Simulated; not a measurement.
# Charge states of V_O in SnO₂

An O vacancy (V_O) in SnO₂ (P4₂/mnm), in a supercell of 72 atoms, by r²SCAN. Zero on the horizontal axis is the valence edge.

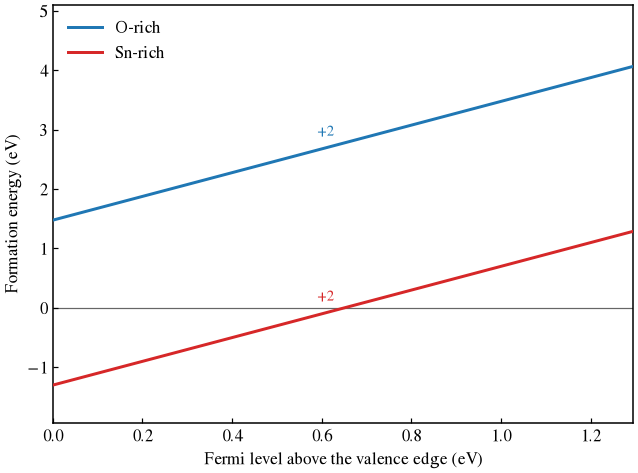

Of the charge states that were run, from +2 to −1, +2 is the lowest for every Fermi level in the gap, so no transition level lies there. Going from O-rich to Sn-rich conditions lowers all formation energies by 2.78 eV and leaves the transition levels where they are. Under Sn-rich conditions the energy falls below zero for some positions of the Fermi level, where the crystal would take up the defect by itself. Each limit is set by that element alone; where another compound of these elements is stable, the true range is narrower. Charge states from +2 to −1 were run. In charge state −1 carriers would sit in a band of the host, so it is left out. The corrections for finite cell size reach 0.40 eV. The gap is 1.30 eV in r²SCAN, as a rule still less than the measured one.

Unless a measurement is named, the values are calculated.

Wall times in the study that this comes from, which may hold more runs than are used here, all on 4 threads of Arm Neoverse V2, shared host:

| run | level | formula | atoms | charge | k-mesh | cutoff | runs | wall time |
| --- | --- | --- | --- | --- | --- | --- | --- | --- |
| relaxation of atoms | r2SCAN, spin-polarised | Sn24O47 | 71 | -1 | 1×1×1 | 500 eV | 1 | 7.2 min |
| relaxation of atoms | r2SCAN | Sn24O47 | 71 | 0 | 1×1×1 | 500 eV | 1 | 3.4 min |
| relaxation of atoms | r2SCAN, spin-polarised | Sn24O47 | 71 | +1 | 1×1×1 | 500 eV | 1 | 5.3 min |
| relaxation of atoms | r2SCAN | Sn24O47 | 71 | +2 | 1×1×1 | 500 eV | 1 | 2.6 min |
| relaxation of atoms and bands | r2SCAN | SnO2 | 6 | 0 | 2×2×3 | 500 eV | 1 | 6.2 s |
| SCF and fields at the nuclei, from a saved state | r2SCAN, spin-polarised | Sn24O47 | 71 | -1 | 2×2×2 | 500 eV | 1 | 6.5 min |
| SCF, from a saved state | r2SCAN | Sn24O47 | 71 | 0 | 2×2×2 | 500 eV | 4 | 2.5 to 2.6 min each |
| SCF and fields at the nuclei, from a saved state | r2SCAN, spin-polarised | Sn24O47 | 71 | +1 | 2×2×2 | 500 eV | 1 | 6 min |
| SCF, from a saved state | r2SCAN | Sn24O47 | 71 | +2 | 2×2×2 | 500 eV | 1 | 2.4 min |
| SCF and bands | r2SCAN | SnO2 | 6 | 0 | 4×4×6 | 500 eV | 1 | 6.4 s |
| place-levels (post-processing) | r2SCAN | Sn24O47 | 71 | 0 | – | – | 1 | 0.41 s |

Each time is that of one step. Some steps read the files of earlier runs, which need not all be listed here.
